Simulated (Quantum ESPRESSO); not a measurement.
# VSb₂: crystal structure

VSb₂, tetragonal, space group I4/mcm (No. 140), with a = 6.520 Å and c = 5.508 Å. The picture shows the structure after relaxing cell and atoms with PBE with D3(BJ) dispersion in Quantum ESPRESSO.

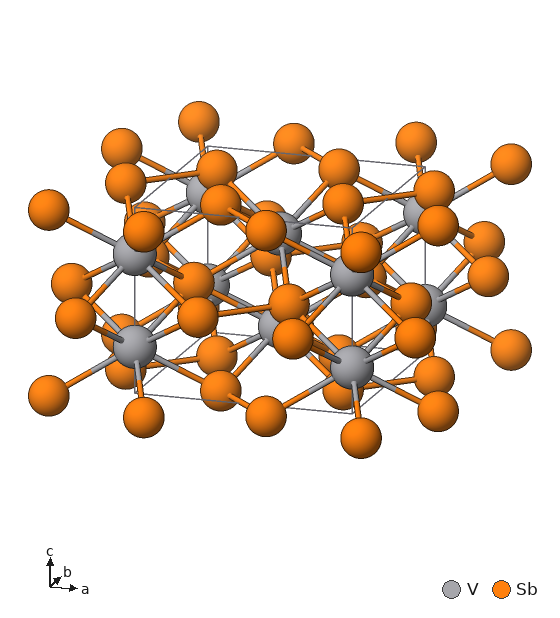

Thin lines mark the conventional cell. Atoms beyond the cell are drawn where they complete the neighbours of those inside.

**How many Sb atoms surround each V, and how are they arranged?** Eight Sb, at the corners of a square antiprism, 2.82 Å away.

**And seen from Sb: to which atoms is it bound?** To one Sb and four V.

Cost of the run (Quantum ESPRESSO's pw.x, cell relaxation, PBE+D3(BJ), spin-polarised, VSb2, 6 atoms, k-mesh 6×6×6, cutoff 612.3 eV): 13 min of wall time on 4 MPI ranks of Arm Neoverse V1, shared host.

[This study's Quantum ESPRESSO runs used version 7.5.]
